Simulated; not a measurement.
Run report: C2H11NSi, geometry relaxation (part 1 of 3)

C2H11NSi, computed with RKS PBE0-D4/def2-TZVP.

The geometry is a transition state displaced along its imaginary mode. The reaction was set up to form Si1–H9 and N2–H8 and to break Si1–N2 and H8–H9 (atoms counted from 1 in the order of the input); sticks are drawn by distance alone. Figures and captions count atoms from 1; the log counts them from 0 in places.

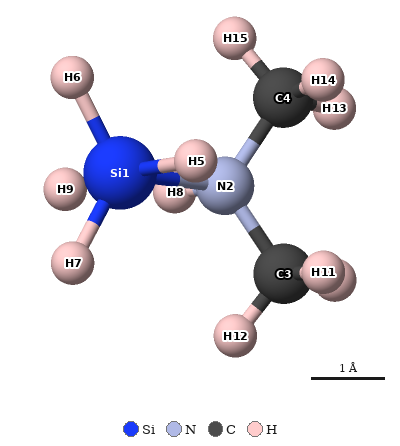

Fig. 1: The input geometry (ball-and-stick view, seen at a tilt; atoms are numbered from 1 in the order of the input).

Results in brief

```csv
quantity,value
outcome,converged
total energy,−11614.2438 eV
mean-field energy,−11614.0145 eV
dispersion energy,−0.2293 eV
SCF solution under orbital rotations,stable
largest force (length of the vector) at the end,0.003 eV/Å
dipole moment,2.52 D
hardware,"8 threads of Arm Neoverse V1, 23 GiB of memory available, shared host"
wall time,62 s (CPU time 7.1 min)
peak memory,0.51 GiB
```

Input file
```yaml
crystal:
  periodic: [false, false, false]
  atoms:
    - {symbol: Si, position_ang: [0.866198, 1.172663, 0.721223]}
    - {symbol: N, position_ang: [0.010645, -0.401831, -0.013195]}
    - {symbol: C, position_ang: [0.134539, -0.536768, -1.474158]}
    - {symbol: C, position_ang: [-1.355173, -0.638828, 0.483147]}
    - {symbol: H, position_ang: [-0.175171, 2.074279, -0.026286]}
    - {symbol: H, position_ang: [0.534884, 1.524913, 2.119384]}
    - {symbol: H, position_ang: [2.106790, 1.630286, 0.056870]}
    - {symbol: H, position_ang: [0.661408, -0.787427, 0.461327]}
    - {symbol: H, position_ang: [1.777596, -0.219987, 1.344542]}
    - {symbol: H, position_ang: [-0.258560, -1.504998, -1.787631]}
    - {symbol: H, position_ang: [-0.410877, 0.257753, -1.992137]}
    - {symbol: H, position_ang: [1.188454, -0.469484, -1.735696]}
    - {symbol: H, position_ang: [-1.713311, -1.604667, 0.124144]}
    - {symbol: H, position_ang: [-2.039414, 0.146042, 0.147543]}
    - {symbol: H, position_ang: [-1.328009, -0.641846, 1.570723]}
basis:
  gaussian: {orbitals: def2-TZVP}
hamiltonian: {xc: pbe0, dispersion: d4}
relax: {f_tol: 0.005, max_steps: 200}
```

Launch command:
```bash
dft run in.yaml --threads 8 --pin off --events-out ev --progress --plain --max-ram 19148MiB
```

Output
```
Functional definition: PBE0
  name "PBE0"
  cite "Adamo & Barone, J. Chem. Phys. 110, 6158 (1999) doi:10.1063/1.478522"
  cite "Perdew, Burke & Ernzerhof, Phys. Rev. Lett. 77, 3865 (1996) doi:10.1103/PhysRevLett.77.3865"
  parent pbe
  parameter a = 0.25
  parameter kappa = 0.804
  parameter beta = 0.06672455060314922
  exchange = (1 - a)*pbe_x(kappa = kappa, mu = beta*pi^2/3) + a*exact_x
  correlation = pbe_c(beta = beta)
1267 factors; their error is unknown
mean field evaluation 1: about -11605.8470 eV, gradient 5.3e1 eV
mean field evaluation 2: about -11603.0214 eV, gradient 6.3e1 eV
mean field evaluation 4: about -11611.9745 eV, gradient 3.2e0 eV
mean field evaluation 8: about -11611.9877 eV, gradient 2.3e-2 eV
mean field evaluation 16: about -11612.0036 eV, gradient 4.7e-5 eV
mean field -11612.00357224 eV, -426.7332603813 hartree, gradient 4.7e-5 eV, S^2 0.000000; 0 other end points of the search recorded, 0 dependent functions left out
the calculation of the forces begins
reference -11612.00360591 eV, -426.7332616184 hartree; 22, 22 occupied and 174, 174 virtual orbitals, 1267 factors
relax step   1: F+E_penalty+E_count = -11612.26012235 eV  Δ(F+E_penalty+E_count) = +0.000e0 eV  max|allowed force component| = 6.893e0 eV/Å  Δτ_max = 0.0000 Å  (26 SCF iters, accepted)
these checks for a lower state are left out or cut short: starts, cluster_reference, orbital_swaps, neighbouring_geometries, increment
1267 factors; their error is unknown
mean field -11612.79175450 eV, -426.7622255451 hartree, gradient 2.1e-5 eV, S^2 0.000000; 0 other end points of the search recorded, 0 dependent functions left out
[... from here on the field's lines of each further geometry are left out, up to the last ...]
relax step   2: F+E_penalty+E_count = -11613.04306558 eV  Δ(F+E_penalty+E_count) = -7.829e-1 eV  max|allowed force component| = 1.314e0 eV/Å  Δτ_max = 0.1964 Å  (30 SCF iters, accepted)
relax step   3: F+E_penalty+E_count = -11613.21817922 eV  Δ(F+E_penalty+E_count) = -1.751e-1 eV  max|allowed force component| = 1.146e0 eV/Å  Δτ_max = 0.1924 Å  (30 SCF iters, accepted)
relax step   4: F+E_penalty+E_count = -11613.34747527 eV  Δ(F+E_penalty+E_count) = -1.293e-1 eV  max|allowed force component| = 1.202e0 eV/Å  Δτ_max = 0.1272 Å  (30 SCF iters, accepted)
relax step   5: F+E_penalty+E_count = -11613.43546874 eV  Δ(F+E_penalty+E_count) = -8.799e-2 eV  max|allowed force component| = 5.252e-1 eV/Å  Δτ_max = 0.2000 Å  (29 SCF iters, accepted)
relax step   6: F+E_penalty+E_count = -11613.54502438 eV  Δ(F+E_penalty+E_count) = -1.096e-1 eV  max|allowed force component| = 5.511e-1 eV/Å  Δτ_max = 0.1278 Å  (30 SCF iters, accepted)
relax step   7: F+E_penalty+E_count = -11613.74663882 eV  Δ(F+E_penalty+E_count) = -2.016e-1 eV  max|allowed force component| = 5.461e-1 eV/Å  Δτ_max = 0.1981 Å  (28 SCF iters, accepted)
relax step   8: F+E_penalty+E_count = -11613.90468344 eV  Δ(F+E_penalty+E_count) = -1.580e-1 eV  max|allowed force component| = 7.495e-1 eV/Å  Δτ_max = 0.1954 Å  (28 SCF iters, accepted)
relax step   9: F+E_penalty+E_count = -11614.04486418 eV  Δ(F+E_penalty+E_count) = -1.402e-1 eV  max|allowed force component| = 2.850e-1 eV/Å  Δτ_max = 0.2000 Å  (30 SCF iters, accepted)
relax step  10: F+E_penalty+E_count = -11614.08814406 eV  Δ(F+E_penalty+E_count) = -4.328e-2 eV  max|allowed force component| = 2.407e-1 eV/Å  Δτ_max = 0.1864 Å  (30 SCF iters, accepted)
relax step  11: F+E_penalty+E_count = -11614.09404044 eV  Δ(F+E_penalty+E_count) = -5.896e-3 eV  max|allowed force component| = 3.192e-1 eV/Å  Δτ_max = 0.2000 Å  (29 SCF iters, accepted)
relax step  12: F+E_penalty+E_count = -11614.10205531 eV  Δ(F+E_penalty+E_count) = -8.015e-3 eV  max|allowed force component| = 1.443e-1 eV/Å  Δτ_max = 0.1999 Å  (28 SCF iters, accepted)
relax step  13: F+E_penalty+E_count = -11614.10481572 eV  Δ(F+E_penalty+E_count) = -2.760e-3 eV  max|allowed force component| = 1.987e-2 eV/Å  Δτ_max = 0.0562 Å  (29 SCF iters, accepted)
relax step  14: F+E_penalty+E_count = -11614.10774163 eV  Δ(F+E_penalty+E_count) = -2.926e-3 eV  max|allowed force component| = 1.585e-2 eV/Å  Δτ_max = 0.1084 Å  (28 SCF iters, accepted)
relax step  15: F+E_penalty+E_count = -11614.10975771 eV  Δ(F+E_penalty+E_count) = -2.016e-3 eV  max|allowed force component| = 3.080e-2 eV/Å  Δτ_max = 0.0582 Å  (29 SCF iters, accepted)
relax step  16: F+E_penalty+E_count = -11614.11128207 eV  Δ(F+E_penalty+E_count) = -1.524e-3 eV  max|allowed force component| = 2.220e-1 eV/Å  Δτ_max = 0.1952 Å  (29 SCF iters, accepted)
relax step  17: F+E_penalty+E_count = -11614.10067330 eV  Δ(F+E_penalty+E_count) = +1.061e-2 eV  max|allowed force component| = 4.721e-1 eV/Å  Δτ_max = 0.1683 Å  (29 SCF iters, rejected (line search))
relax step  18: F+E_penalty+E_count = -11614.12351846 eV  Δ(F+E_penalty+E_count) = -1.224e-2 eV  max|allowed force component| = 1.034e-1 eV/Å  Δτ_max = 0.0816 Å  (30 SCF iters, accepted)
relax step  19: F+E_penalty+E_count = -11614.13151857 eV  Δ(F+E_penalty+E_count) = -8.000e-3 eV  max|allowed force component| = 7.653e-2 eV/Å  Δτ_max = 0.0999 Å  (30 SCF iters, accepted)
relax step  20: F+E_penalty+E_count = -11614.14349126 eV  Δ(F+E_penalty+E_count) = -1.197e-2 eV  max|allowed force component| = 6.404e-2 eV/Å  Δτ_max = 0.1441 Å  (29 SCF iters, accepted)
relax step  21: F+E_penalty+E_count = -11614.16176451 eV  Δ(F+E_penalty+E_count) = -1.827e-2 eV  max|allowed force component| = 1.571e-1 eV/Å  Δτ_max = 0.1960 Å  (29 SCF iters, accepted)
relax step  22: F+E_penalty+E_count = -11614.18183156 eV  Δ(F+E_penalty+E_count) = -2.007e-2 eV  max|allowed force component| = 1.475e-1 eV/Å  Δτ_max = 0.1961 Å  (29 SCF iters, accepted)
relax step  23: F+E_penalty+E_count = -11614.20618773 eV  Δ(F+E_penalty+E_count) = -2.436e-2 eV  max|allowed force component| = 1.398e-1 eV/Å  Δτ_max = 0.1972 Å  (29 SCF iters, accepted)
relax step  24: F+E_penalty+E_count = -11614.22556526 eV  Δ(F+E_penalty+E_count) = -1.938e-2 eV  max|allowed force component| = 1.887e-1 eV/Å  Δτ_max = 0.1955 Å  (30 SCF iters, accepted)
relax step  25: F+E_penalty+E_count = -11614.23189611 eV  Δ(F+E_penalty+E_count) = -6.331e-3 eV  max|allowed force component| = 2.177e-1 eV/Å  Δτ_max = 0.1627 Å  (29 SCF iters, accepted)
relax step  26: F+E_penalty+E_count = -11614.23390240 eV  Δ(F+E_penalty+E_count) = -2.006e-3 eV  max|allowed force component| = 1.885e-1 eV/Å  Δτ_max = 0.1077 Å  (30 SCF iters, accepted)
relax step  27: F+E_penalty+E_count = -11614.24100717 eV  Δ(F+E_penalty+E_count) = -7.105e-3 eV  max|allowed force component| = 8.976e-2 eV/Å  Δτ_max = 0.0774 Å  (29 SCF iters, accepted)
relax step  28: F+E_penalty+E_count = -11614.24237251 eV  Δ(F+E_penalty+E_count) = -1.365e-3 eV  max|allowed force component| = 2.940e-2 eV/Å  Δτ_max = 0.0444 Å  (29 SCF iters, accepted)
relax step  29: F+E_penalty+E_count = -11614.24290163 eV  Δ(F+E_penalty+E_count) = -5.291e-4 eV  max|allowed force component| = 4.302e-2 eV/Å  Δτ_max = 0.0483 Å  (30 SCF iters, accepted)
relax step  30: F+E_penalty+E_count = -11614.24323776 eV  Δ(F+E_penalty+E_count) = -3.361e-4 eV  max|allowed force component| = 4.844e-2 eV/Å  Δτ_max = 0.0589 Å  (30 SCF iters, accepted)
relax step  31: F+E_penalty+E_count = -11614.24345796 eV  Δ(F+E_penalty+E_count) = -2.202e-4 eV  max|allowed force component| = 3.528e-2 eV/Å  Δτ_max = 0.0193 Å  (30 SCF iters, accepted)
relax step  32: F+E_penalty+E_count = -11614.24366324 eV  Δ(F+E_penalty+E_count) = -2.053e-4 eV  max|allowed force component| = 1.626e-2 eV/Å  Δτ_max = 0.0357 Å  (30 SCF iters, accepted)
relax step  33: F+E_penalty+E_count = -11614.24371491 eV  Δ(F+E_penalty+E_count) = -5.167e-5 eV  max|allowed force component| = 2.885e-2 eV/Å  Δτ_max = 0.0228 Å  (31 SCF iters, accepted)
relax step  34: F+E_penalty+E_count = -11614.24377677 eV  Δ(F+E_penalty+E_count) = -6.186e-5 eV  max|allowed force component| = 7.946e-3 eV/Å  Δτ_max = 0.0054 Å  (31 SCF iters, accepted)
relax step  35: F+E_penalty+E_count = -11614.24379262 eV  Δ(F+E_penalty+E_count) = -1.584e-5 eV  max|allowed force component| = 1.623e-3 eV/Å  Δτ_max = 0.0041 Å  (30 SCF iters, accepted)
relax step  36: F+E_penalty+E_count = -11614.24379939 eV  Δ(F+E_penalty+E_count) = -6.771e-6 eV  max|allowed force component| = 2.704e-3 eV/Å  Δτ_max = 0.0071 Å  (32 SCF iters, accepted)
the calculation of the forces begins
reference -11614.01453590 eV, -426.8071619324 hartree; 22, 22 occupied and 174, 174 virtual orbitals, 1267 factors
relax step  37: F+E_penalty+E_count = -11614.24380223 eV  Δ(F+E_penalty+E_count) = -2.845e-6 eV  max|allowed force component| = 3.142e-3 eV/Å  Δτ_max = 0.0066 Å  (31 SCF iters, accepted)
1267 factors; their error is unknown
mean field evaluation 288: about -11614.0145 eV, gradient 1.7e-3 eV
```

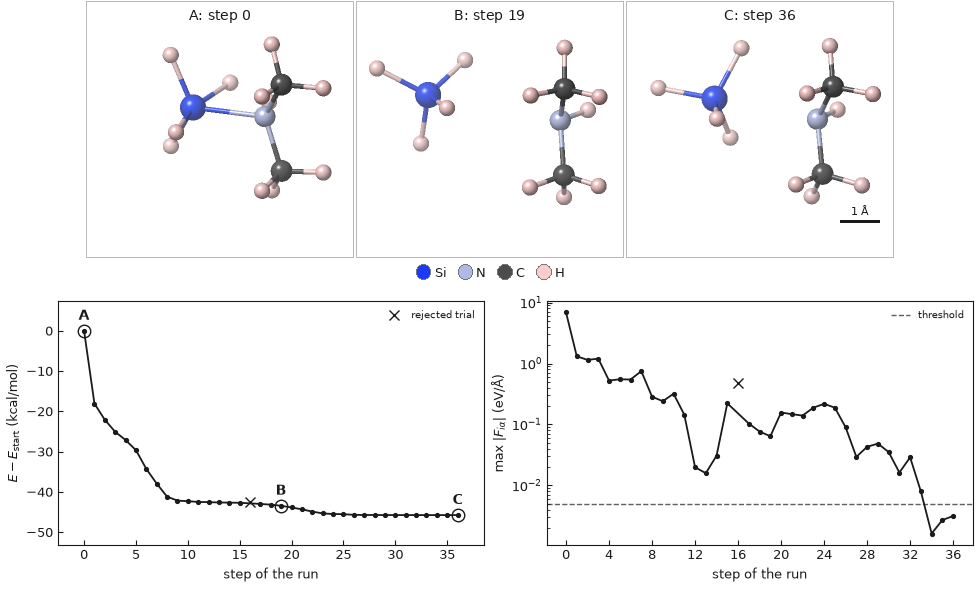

Fig. 2: Frames of the relaxation (ball-and-stick view, seen at a tilt) above the curves, on which the letters mark them (the first geometry is step 0 here and step 1 in the log).

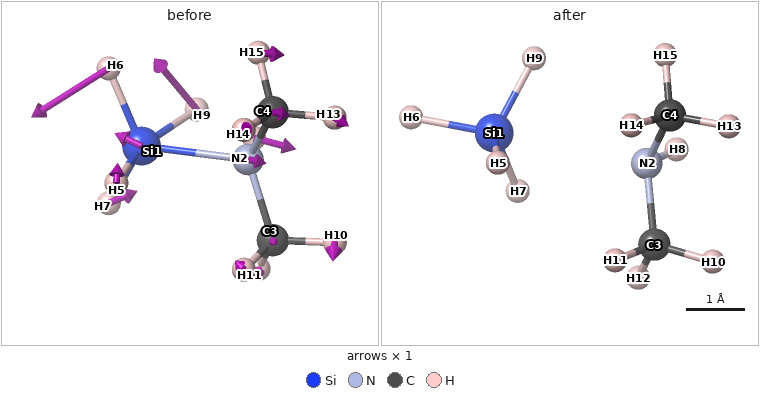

Fig. 3: Before (left) and after (right) the relaxation, at one scale (ball-and-stick view, seen at a tilt). The pink arrows give the displacements, at true length. After 36 geometry steps the energy has fallen by 45.7 kcal/mol. Largest force component: 6.9 eV/Å at the start, 0.0031 eV/Å at the end. The line search rejected the trial step at point 16 (counted from 0) and went back. H6 moves most after the best rigid fit: 1.70 Å. By element the largest moves are H 1.70 Å, Si 0.55 Å, N 0.34 Å, C 0.33 Å. Among the contacts that change: Si1–N2 1.937 → 2.767 Å, Si1–H9 1.777 → 1.484 Å, N2–H8 0.893 → 1.012 Å, Si1–H5 1.567 → 1.485 Å. Bonds break: Si1–N2 (1.94 → 2.77 Å). Among the angles that change: H5–Si1–H9 163.5° → 112.9°, H7–Si1–H9 88.3° → 113.0°, H6–Si1–H9 88.3° → 105.7°. (Atoms are counted from 1 in the order of the input.)

```
mean field -11614.01449951 eV, -426.8071605953 hartree, gradient 8.0e-6 eV, S^2 0.000000; 1 other end points of the search recorded, 0 dependent functions left out
the calculation of the forces begins
reference -11614.01453590 eV, -426.8071619324 hartree; 22, 22 occupied and 174, 174 virtual orbitals, 1267 factors
Total energy: -11614.24383862 eV, -426.8155886520 hartree
Atom 0 at     1.074656     1.550733     1.046902 Å, force    -0.000413    -0.000598     0.000995 eV/Å
Atom 1 at     0.025931    -0.718989    -0.138214 Å, force    -0.001025    -0.001413     0.000779 eV/Å
Atom 2 at     0.021053    -0.523076    -1.570579 Å, force     0.000958     0.000777    -0.000715 eV/Å
Atom 3 at    -1.291762    -0.948744     0.410605 Å, force     0.003142     0.001313    -0.000727 eV/Å
Atom 4 at    -0.156502     1.958839     0.324376 Å, force    -0.000857     0.000565    -0.000632 eV/Å
Atom 5 at     1.610070     2.802099     1.672759 Å, force     0.000169     0.000152    -0.000004 eV/Å
Atom 6 at     2.143860     1.065788     0.138999 Å, force     0.000537    -0.000482    -0.000568 eV/Å
Atom 7 at     0.645893    -1.479393     0.109248 Å, force     0.000623     0.000296     0.000444 eV/Å
Atom 8 at     0.803168     0.622370     2.172627 Å, force     0.000175     0.000105     0.000241 eV/Å
Atom 9 at    -0.447068    -1.349195    -2.127512 Å, force    -0.000260    -0.000311    -0.000141 eV/Å
Atom 10 at    -0.530137     0.392143    -1.805370 Å, force    -0.000408     0.000264    -0.000092 eV/Å
Atom 11 at     1.043627    -0.395634    -1.930491 Å, force    -0.000599    -0.000161     0.000188 eV/Å
Atom 12 at    -1.821414    -1.795218    -0.052694 Å, force    -0.000759    -0.001108    -0.000412 eV/Å
Atom 13 at    -1.902113    -0.052855     0.264438 Å, force    -0.000836     0.000952     0.000028 eV/Å
Atom 14 at    -1.219262    -1.128768     1.484706 Å, force    -0.000446    -0.000349     0.000616 eV/Å
Dipole moment:    -0.166558    -0.451415    -0.207799 e Å
```

Trajectory as extended XYZ (Å, eV, eV/Å), 37 frames, from step=1 to step=37
```
15
Properties=species:S:1:pos:R:3:forces:R:3 step=1 energy=-11612.26012
Si    0.8662    1.1727    0.7212    0.5063  -0.0025   0.3772
N     0.0106   -0.4018   -0.0132   -6.8926   4.1668  -5.0308
C     0.1345   -0.5368   -1.4742    0.0835  -0.0743   0.3536
C    -1.3552   -0.6388    0.4831    0.3734  -0.0586  -0.0145
H    -0.1752    2.0743   -0.0263    0.2001  -0.3888   0.1332
H     0.5349    1.5249    2.1194   -0.0395   0.3475   0.1578
H     2.1068    1.6303    0.0569    0.1182   0.3564  -0.0538
H     0.6614   -0.7874    0.4613    5.5977  -5.0187   4.0001
H     1.7776   -0.2200    1.3445   -0.2215   0.8261  -0.1250
H    -0.2586   -1.5050   -1.7876    0.0165  -0.0426  -0.0694
H    -0.4109    0.2578   -1.9921    0.0334  -0.0161   0.2546
H     1.1885   -0.4695   -1.7357    0.0782  -0.0187  -0.0695
H    -1.7133   -1.6047    0.1241   -0.0619  -0.0513   0.0297
H    -2.0394    0.1460    0.1475    0.2538   0.0016  -0.0375
H    -1.3280   -0.6418    1.5707   -0.0454  -0.0269   0.0944
15
Properties=species:S:1:pos:R:3:forces:R:3 step=2 energy=-11613.04307
Si    0.9056    1.1297    0.7488    0.5202   0.4487   0.4203
N    -0.0122   -0.4303   -0.0321   -0.4258   0.4390  -0.3058
C     0.1166   -0.5392   -1.4855    0.0416  -0.0580   0.1665
C    -1.3706   -0.6413    0.4688    0.1761  -0.0502  -0.0064
H    -0.1591    1.9526   -0.0202   -0.0105  -0.1419  -0.0155
H     0.5400    1.6060    2.1171   -0.0168   0.2150   0.0522
H     2.1020    1.7107    0.0674    0.0333   0.2158  -0.0149
H     0.6733   -0.9669    0.4612    0.3503  -1.3144   0.2013
H     1.8611   -0.0577    1.4172   -0.6514   0.1961  -0.4883
H    -0.3030   -1.4875   -1.8305   -0.0070   0.0253  -0.0622
H    -0.4068    0.2926   -1.9624    0.0262  -0.0156   0.0874
H     1.1741   -0.4952   -1.7481   -0.0151   0.0163  -0.0455
H    -1.7673   -1.5881    0.0937   -0.0635   0.0205   0.0108
H    -2.0113    0.1824    0.1459    0.0910  -0.0106   0.0011
H    -1.3423   -0.6677    1.5585   -0.0486   0.0140  -0.0010
15
Properties=species:S:1:pos:R:3:forces:R:3 step=3 energy=-11613.21818
Si    0.9206    1.1413    0.7609    0.1423   0.7306   0.1485
N     0.0186   -0.4777   -0.0112    0.5566  -1.1459   0.3593
C     0.1290   -0.5425   -1.4656   -0.0610  -0.1293  -0.0208
C    -1.3480   -0.6440    0.4752   -0.0307  -0.1264  -0.0612
H    -0.1676    1.9019   -0.0293   -0.0499  -0.2115  -0.0486
H     0.5400    1.7014    2.1116    0.1255   0.0601  -0.0933
H     2.0918    1.8049    0.0752   -0.0584   0.0482   0.1477
H     0.6777   -1.1591    0.4549   -1.1242   0.6837  -0.8196
H     1.7276   -0.0376    1.3161    0.4793  -0.0203   0.3664
H    -0.3269   -1.4619   -1.8495    0.0136   0.0890  -0.0416
H    -0.3754    0.3275   -1.8950    0.0408  -0.0566   0.0437
H     1.1833   -0.5191   -1.7470   -0.0308   0.0241  -0.0088
H    -1.7932   -1.5628    0.0773   -0.0405   0.0856   0.0301
H    -1.9399    0.2200    0.1607    0.0551  -0.0562   0.0244
H    -1.3377   -0.6921    1.5656   -0.0179   0.0248  -0.0260
15
Properties=species:S:1:pos:R:3:forces:R:3 step=4 energy=-11613.34748
Si    0.9497    1.1652    0.7845    0.1220   0.5634   0.1238
N     0.0154   -0.5114   -0.0155    0.6731  -1.2017   0.4470
C     0.1167   -0.5561   -1.4714   -0.0127  -0.0478   0.0184
C    -1.3560   -0.6573    0.4640    0.0155  -0.0453  -0.0200
H    -0.1711    1.8470   -0.0346    0.0509  -0.1939   0.0294
H     0.5745    1.7734    2.1136    0.0628   0.0581  -0.0752
H     2.0993    1.8749    0.1125   -0.0579   0.0495   0.0827
H     0.6270   -1.2478    0.4115   -0.8197   0.7684  -0.5842
H     1.8081    0.0358    1.3818   -0.0149  -0.0780  -0.0142
H    -0.3592   -1.4569   -1.8748    0.0020   0.0754  -0.0189
H    -0.3714    0.3319   -1.8805    0.0255  -0.0317   0.0192
H     1.1695   -0.5464   -1.7589   -0.0283   0.0208  -0.0157
H    -1.8263   -1.5578    0.0533   -0.0211   0.0740   0.0120
H    -1.9250    0.2250    0.1609    0.0266  -0.0320   0.0176
H    -1.3512   -0.7194    1.5536   -0.0237   0.0209  -0.0219
```
